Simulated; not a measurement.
# V_Cl in Li₂ZnCl₄: formation energy and charge states

A Cl vacancy (V_Cl) in Li₂ZnCl₄ (Fd3̄m), in a supercell of 56 atoms. The energies are r²SCAN results of an electronic-structure code, at geometries from PBEsol. Formation energies are given with chemical potentials of the pure elements. For Cl this is the Cl-rich limit, where the defect costs the most; other conditions shift all charge states alike. The solid line is the lowest formation energy, dotted lines continue each charge state, and the slope is the charge.

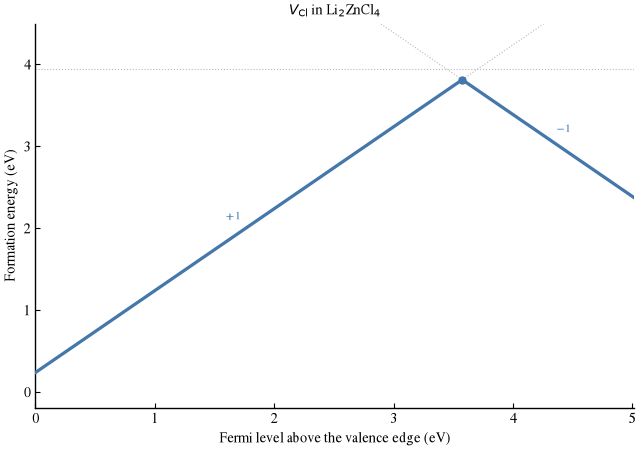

As the Fermi level rises through the gap, the lowest state goes +1 → −1. The transition level is ε(+1/−1) = 3.57 eV, counted from the valence edge. 0 is never the lowest state: the defect goes from +1 straight to −1, which is called negative-U behaviour.

| charge state | formation energy at the valence edge (eV) | at the conduction edge (eV) |
| --- | --- | --- |
| +1 | 0.24 | 5.25 |
| 0 | 3.94 | 3.94 |
| −1 | 7.39 | 2.37 |

Charge states from +1 to −1 were run. The corrections for finite cell size reach 0.46 eV. The gap is 5.02 eV in r²SCAN, as a rule still less than the measured one. The host's structure is taken as given; whether Li₂ZnCl₄ has it at room conditions isn't tested.

Unless a measurement is named, the values are calculated.

Measured cost of this study's runs, whether or not they are used above, all on 4 threads of Arm Neoverse V2, shared host:

| run | level | formula | atoms | charge | k-mesh | cutoff | wall time |
| --- | --- | --- | --- | --- | --- | --- | --- |
| SCF | r2SCAN | Li16Zn8Cl31 | 55 | -1 | 1×1×1 | 500 eV | 20 s |
| SCF and fields at the nuclei | r2SCAN, spin-polarised | Li16Zn8Cl31 | 55 | 0 | 1×1×1 | 500 eV | 61 s |
| SCF | r2SCAN | Li16Zn8Cl31 | 55 | +1 | 1×1×1 | 500 eV | 21 s |
| SCF | r2SCAN | Li2ZnCl4 | 56 | 0 | 1×1×1 | 500 eV | 22 s |
| place-levels (post-processing) | r2SCAN | Li16Zn8Cl31 | 55 | 0 | – | – | 0.28 s |

Each time is that of one step. Some steps read the files of earlier runs, which need not all be listed here.
